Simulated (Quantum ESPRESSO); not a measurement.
## ZnS (F-43m): converging a phonon run

Which settings are enough for the phonons of ZnS (F-43m)?

Calculated with Quantum ESPRESSO 7.5; DFT LDA, scalar-relativistic, plane waves, PseudoDojo norm-conserving pseudopotentials.

The database entry behind the starting cell differs from later determinations by our own check (about 0.1 % short), so it need not match the best structure at ambient conditions.

### Step 1. Set-up

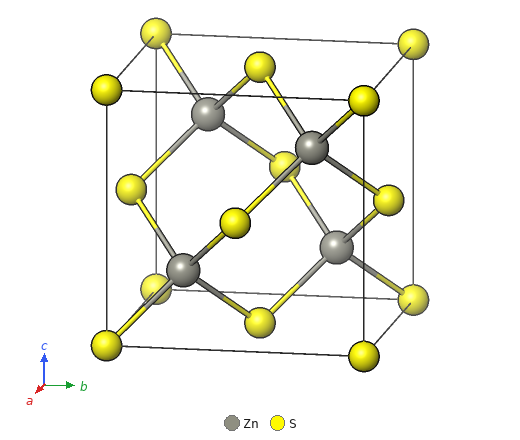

Start, viewed slightly off an axis; zinc grey, sulfur yellow. This picture shows the conventional cell, with its axes. Bonds to atoms that aren't drawn are left out. Some periodic images of atoms are drawn too.

As a file:

```cif
data_structure
_symmetry_space_group_name_H-M 'P 1'
_symmetry_Int_Tables_number 1
_cell_length_a 3.8212
_cell_length_b 3.8212
_cell_length_c 3.8212
_cell_angle_alpha 60.000
_cell_angle_beta 60.000
_cell_angle_gamma 60.000
_cell_volume 39.45
loop_
_atom_site_label
_atom_site_type_symbol
_atom_site_fract_x
_atom_site_fract_y
_atom_site_fract_z
_atom_site_occupancy
Zn1 Zn 0.25000 0.25000 0.25000 1
S2 S 0.00000 0.00000 0.00000 1
```

### Step 2. A probe with smearing

Before anything dear is run, a loose run with smearing shows whether this is a metal and how far the cell is from rest.

File probe.in:

```
 &control
    calculation='scf',
    prefix='x',
    outdir='./tmp',
    pseudo_dir='./pseudo',
    tprnfor=.true.,
    tstress=.true.,
    verbosity='high',
 /
 &system
    ibrav=2,
    celldm(1)=10.21207998,
    nat=2,
    ntyp=2,
    ecutwfc=92.0,
    occupations='smearing',
    smearing='gaussian',
    degauss=0.01,
 /
 &electrons
    conv_thr=1.0d-07,
    mixing_beta=0.7,
    electron_maxstep=100,
 /
ATOMIC_SPECIES
 Zn     65.3800  Zn.upf
 S      32.0600  S.upf
ATOMIC_POSITIONS crystal
 Zn     0.250000000   0.250000000   0.250000000
 S      0.000000000   0.000000000   0.000000000
K_POINTS automatic
 6 6 6 0 0 0
```

Run with:

```
OMP_NUM_THREADS=1 mpirun -n 8 pw.x -nk 8 -in probe.in > probe.out
```

Log:

```text
[banners, grids, parts of the stress and lines that vanish by symmetry left out]
Program PWSCF v.7.5
     bravais-lattice index     =            2
     lattice parameter (alat)  =      10.2121  a.u.
[...]
kinetic-energy cutoff     =      92.0000  Ry
     charge density cutoff     =     368.0000  Ry
     scf convergence threshold =      1.0E-07
[...]
Exchange-correlation= SLA  PW   NOGX NOGC
                           (   1   4   0   0   0   0   0)
[...]
24 Sym. Ops. (no inversion) found
[...]
(     0          1          0      )
                  (     0          0          1      )
[...]
(  0.0000000  1.0000000  0.0000000 )
                  (  0.0000000  0.0000000  1.0000000 )
[...]
(     1          0         -1      )
                  (     0          0         -1      )
[...]
(  0.0000000  1.0000000  0.0000000 )
[...]
(    -1          0          1      )
                  (    -1          0          0      )
[...]
(  0.0000000  0.0000000  1.0000000 )
                  (  0.0000000 -1.0000000  0.0000000 )
[...]
number of k points=    16  Gaussian smearing, width (Ry)=  0.0100
[...]
End of self-consistent calculation
[...]
the Fermi energy is     8.2189 ev
!    total energy              =    -440.07798021 Ry
[...]
convergence has been achieved in   7 iterations
[...]
atom    1 type  1   force =     0.00000000    0.00000000    0.00000000
     atom    2 type  2   force =     0.00000000    0.00000000    0.00000000
[...]
Total force =     0.000000     Total SCF correction =     0.000000
[...]
total   stress  (Ry/bohr**3)                   (kbar)     P=      -43.80
[...]
XML data file, charge density, pseudopotentials, collected wavefunctions

   JOB DONE.
```

It took 2.5 s on 8 MPI ranks of Arm Neoverse V2, shared host; 19 s of CPU time.

This step gave:

```
volume per atom   : 19.73 Å³
pressure          : -4.38 GPa
gap on the k-mesh : 1.857 eV
```

A gap of 1.9 eV opens on this mesh, so the crystal is taken as an insulator; the start stands at -4.4 GPa.

### Step 3. Relaxation

The relaxation runs at a cutoff a fifth above that of the response, since stress converges more slowly with the basis than frequencies do. Forces and stress are brought to rest with tight thresholds.

File relax.in:

```
 &control
    calculation='vc-relax',
    prefix='x',
    outdir='./tmp',
    pseudo_dir='./pseudo',
    tprnfor=.true.,
    tstress=.true.,
    forc_conv_thr=2.0d-05,
    etot_conv_thr=1.0d-07,
    nstep=40,
 /
 &system
    ibrav=2,
    celldm(1)=10.21207998,
    nat=2,
    ntyp=2,
    ecutwfc=110,
    occupations='fixed',
    nbnd=15,
 /
 &electrons
    conv_thr=1.0d-11,
    mixing_beta=0.7,
    electron_maxstep=100,
 /
 &ions
 /
 &cell
    press_conv_thr=0.2,
 /
ATOMIC_SPECIES
 Zn     65.3800  Zn.upf
 S      32.0600  S.upf
ATOMIC_POSITIONS crystal
 Zn     0.250000000   0.250000000   0.250000000
 S      0.000000000   0.000000000   0.000000000
K_POINTS automatic
 8 8 8 0 0 0
```

Run with:

```
OMP_NUM_THREADS=1 mpirun -n 8 pw.x -nk 8 -in relax.in > relax.out
```

Log:

```text
[banners, grids, parts of the stress and lines that vanish by symmetry left out]
[banner, memory and clock lines left out]
Program PWSCF v.7.5

[...]
kinetic-energy cutoff     =     110.0000  Ry
     charge density cutoff     =     440.0000  Ry
     scf convergence threshold =      1.0E-11
[...]
energy convergence thresh.=      1.0E-07
     force convergence thresh. =      2.0E-05
     press convergence thresh. =      2.0E-01
     Exchange-correlation= SLA  PW   NOGX NOGC
                           (   1   4   0   0   0   0   0)
[...]
24 Sym. Ops. (no inversion) found
[...]
number of k points=    29
[...]
End of self-consistent calculation
[...]
highest occupied, lowest unoccupied level (ev):     7.0312    8.8894
!    total energy              =    -440.07824542 Ry
[...]
convergence has been achieved in  10 iterations
[...]
atom    1 type  1   force =     0.00000000    0.00000000    0.00000000
     atom    2 type  2   force =     0.00000000    0.00000000    0.00000000
     Total force =     0.000000     Total SCF correction =     0.000000
[...]
total   stress  (Ry/bohr**3)                   (kbar)     P=      -44.49
[...]
number of bfgs steps    =   0
[...]
CELL_PARAMETERS (alat= 10.21207998)
[...]
ATOMIC_POSITIONS (crystal)
Zn               0.2500000000        0.2500000000        0.2500000000
S                0.0000000000        0.0000000000        0.0000000000
[...]
New effective cutoffs (rho, wfc):  445.84  111.68
[...]
End of self-consistent calculation
[...]
highest occupied, lowest unoccupied level (ev):     7.3660    9.3241
!    total energy              =    -440.07974803 Ry
[...]
convergence has been achieved in   8 iterations
[...]
atom    1 type  1   force =    -0.00000000    0.00000000    0.00000000
     atom    2 type  2   force =     0.00000000    0.00000000    0.00000000
     Total force =     0.000000     Total SCF correction =     0.000000
[...]
total   stress  (Ry/bohr**3)                   (kbar)     P=      -28.94
[...]
number of bfgs steps    =   1
[...]
CELL_PARAMETERS (alat= 10.21207998)
[...]
ATOMIC_POSITIONS (crystal)
Zn               0.2500000000        0.2500000000        0.2500000000
S               -0.0000000000        0.0000000000       -0.0000000000
[...]
New effective cutoffs (rho, wfc):  456.21  114.27
[...]
End of self-consistent calculation
[...]
highest occupied, lowest unoccupied level (ev):     7.8897   10.0016
!    total energy              =    -440.08070375 Ry
[...]
convergence has been achieved in   9 iterations
[...]
atom    1 type  1   force =     0.00000000   -0.00000000    0.00000000
     atom    2 type  2   force =    -0.00000000    0.00000000   -0.00000000
     Total force =     0.000000     Total SCF correction =     0.000000
[...]
total   stress  (Ry/bohr**3)                   (kbar)     P=       -2.08
[...]
number of bfgs steps    =   2
[...]
CELL_PARAMETERS (alat= 10.21207998)
[...]
ATOMIC_POSITIONS (crystal)
[...]
New effective cutoffs (rho, wfc):  457.01  114.47
[...]
End of self-consistent calculation
[...]
highest occupied, lowest unoccupied level (ev):     7.9304   10.0541
!    total energy              =    -440.08070811 Ry
[...]
convergence has been achieved in   8 iterations
[...]
atom    1 type  1   force =    -0.00000000   -0.00000000   -0.00000000
     atom    2 type  2   force =    -0.00000000    0.00000000    0.00000000
     Total force =     0.000000     Total SCF correction =     0.000000
[...]
total   stress  (Ry/bohr**3)                   (kbar)     P=        0.14
[...]
number of bfgs steps    =   3
[...]
CELL_PARAMETERS (alat= 10.21207998)
[...]
ATOMIC_POSITIONS (crystal)
[...]
New effective cutoffs (rho, wfc):  456.96  114.46
[...]
End of self-consistent calculation
[...]
highest occupied, lowest unoccupied level (ev):     7.9278   10.0508
!    total energy              =    -440.08070813 Ry
[...]
convergence has been achieved in   5 iterations
[...]
atom    1 type  1   force =     0.00000000    0.00000000    0.00000000
     atom    2 type  2   force =    -0.00000000   -0.00000000   -0.00000000
     Total force =     0.000000     Total SCF correction =     0.000000
[...]
total   stress  (Ry/bohr**3)                   (kbar)     P=       -0.00
[...]
bfgs converged in   5 scf cycles and   4 bfgs steps
[...]
End of BFGS Geometry Optimization
     Final enthalpy           =    -440.0807081305 Ry
     File ./tmp/x.bfgs deleted, as requested
[...]
CELL_PARAMETERS (alat= 10.21207998)
[...]
ATOMIC_POSITIONS (crystal)
Zn               0.2500000000        0.2500000000        0.2500000000
S                0.0000000000        0.0000000000       -0.0000000000
[...]
Final scf calculation at the relaxed structure.
[...]
kinetic-energy cutoff     =     110.0000  Ry
     charge density cutoff     =     440.0000  Ry
     scf convergence threshold =      1.0E-13
[...]
press convergence thresh. =      2.0E-01
     Exchange-correlation= SLA  PW   NOGX NOGC
                           (   1   4   0   0   0   0   0)
[...]
24 Sym. Ops. (no inversion) found
[...]
number of k points=    29
[...]
End of self-consistent calculation
[...]
highest occupied, lowest unoccupied level (ev):     7.9278   10.0508
!    total energy              =    -440.08070450 Ry
[...]
convergence has been achieved in  12 iterations
[...]
atom    1 type  1   force =    -0.00000000   -0.00000000   -0.00000000
     atom    2 type  2   force =     0.00000000    0.00000000    0.00000000
     Total force =     0.000000     Total SCF correction =     0.000000
[...]
total   stress  (Ry/bohr**3)                   (kbar)     P=       -0.00
[...]
XML data file, charge density, pseudopotentials, collected wavefunctions
```

The job ended after 29 s (8 MPI ranks; 3.8 min of CPU time).

Step by step:

| step | energy less that of the first step (eV) | largest force (eV/Å) | pressure (GPa) | volume (Å³) |
| --- | --- | --- | --- | --- |
| 1 | 0.0000 | 0.0000 | -4.45 | 39.45 |
| 2 | -0.0204 | 0.0000 | -2.89 | 38.57 |
| 3 | -0.0334 | 0.0000 | -0.21 | 37.26 |
| 4 | -0.0335 | 0.0000 | 0.01 | 37.16 |
| 5 | -0.0335 | 0.0000 | 0.00 | 37.17 |
| 6 | -0.0335 | 0.0000 | 0.00 | 37.17 |

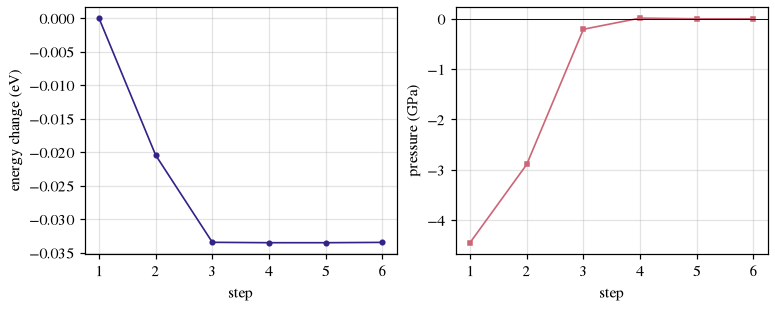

Energy and pressure along the relaxation.

| conventional cell, symmetrised | before | after | change |
| --- | --- | --- | --- |
| a (Å) | 5.404 | 5.298 | -2.0 % |
| b (Å) | 5.404 | 5.298 | -2.0 % |
| c (Å) | 5.404 | 5.298 | -2.0 % |
| volume (Å³/atom) | 19.73 | 18.58 | -5.8 % |

The relaxed structure:

```xyz
2
Lattice="-2.6488 0.0000 2.6488 0.0000 2.6488 2.6488 -2.6488 2.6488 0.0000" Properties=species:S:1:pos:R:3 pbc="T T T"
Zn   -1.3244    1.3244    1.3244
S     0.0000    0.0000    0.0000
```

The last row of the table of steps is pw.x's closing run on a basis chosen anew for the final cell, so its energy can jump.

This step gave:

| Property | Result |
| --- | --- |
| volume per atom | 18.58 Å³ |
| pressure | 0 GPa |
| gap on the k-mesh | 2.123 eV |

The volume changes by -5.8 % from the cell with which this run began.

### Step 4. Ground state

The response is built on this ground state, so it is converged far tighter than an energy would need. With a gap, occupations are fixed, which also allows the response to an electric field.

File scf.in:

```
 &control
    calculation='scf',
    prefix='x',
    outdir='./tmp',
    pseudo_dir='./pseudo',
    tprnfor=.true.,
    tstress=.true.,
 /
 &system
    ibrav=2,
    celldm(1)=10.01085497,
    nat=2,
    ntyp=2,
    ecutwfc=92.0,
    occupations='fixed',
    nbnd=15,
 /
 &electrons
    conv_thr=1.0d-12,
    mixing_beta=0.7,
    electron_maxstep=100,
 /
ATOMIC_SPECIES
 Zn     65.3800  Zn.upf
 S      32.0600  S.upf
ATOMIC_POSITIONS crystal
 Zn     0.250000000   0.250000000   0.250000000
 S      0.000000000   0.000000000   0.000000000
K_POINTS automatic
 8 8 8 0 0 0
```

Run with:

```
OMP_NUM_THREADS=1 mpirun -n 8 pw.x -nk 8 -in scf.in > scf.out
```

Log:

```text
[banners, grids, parts of the stress and lines that vanish by symmetry left out]
[banner, memory and clock lines left out]
Program PWSCF v.7.5

[...]
kinetic-energy cutoff     =      92.0000  Ry
     charge density cutoff     =     368.0000  Ry
     scf convergence threshold =      1.0E-12
[...]
Exchange-correlation= SLA  PW   NOGX NOGC
                           (   1   4   0   0   0   0   0)
[...]
24 Sym. Ops. (no inversion) found
[...]
number of k points=    29
[...]
End of self-consistent calculation
[...]
highest occupied, lowest unoccupied level (ev):     7.9279   10.0508
!    total energy              =    -440.08069255 Ry
[...]
convergence has been achieved in  11 iterations
[...]
atom    1 type  1   force =     0.00000000    0.00000000   -0.00000000
     atom    2 type  2   force =     0.00000000    0.00000000   -0.00000000
     Total force =     0.000000     Total SCF correction =     0.000000
[...]
total   stress  (Ry/bohr**3)                   (kbar)     P=       -0.01
[...]
XML data file, charge density, pseudopotentials, collected wavefunctions
```

Elapsed: 4.9 s, on 8 MPI ranks.

Numbers from this step:

```yaml
pressure: -0.001 GPa
```

The cell stands at -0.001 GPa, close enough for phonons.

(Part 1 of 4 ends here.)

[Host names and launcher messages were left out of these logs when they were recorded.]

[Logs are printed without paths, hosts, clocks, repeated set-up lines and the standing remarks that a program may print on its own settings, such as how far it seeks lower states.]

[Hosts, paths, dates, database ids (printed as entryN), source tags and the programs' standing remarks are cut or masked in the printed files.]
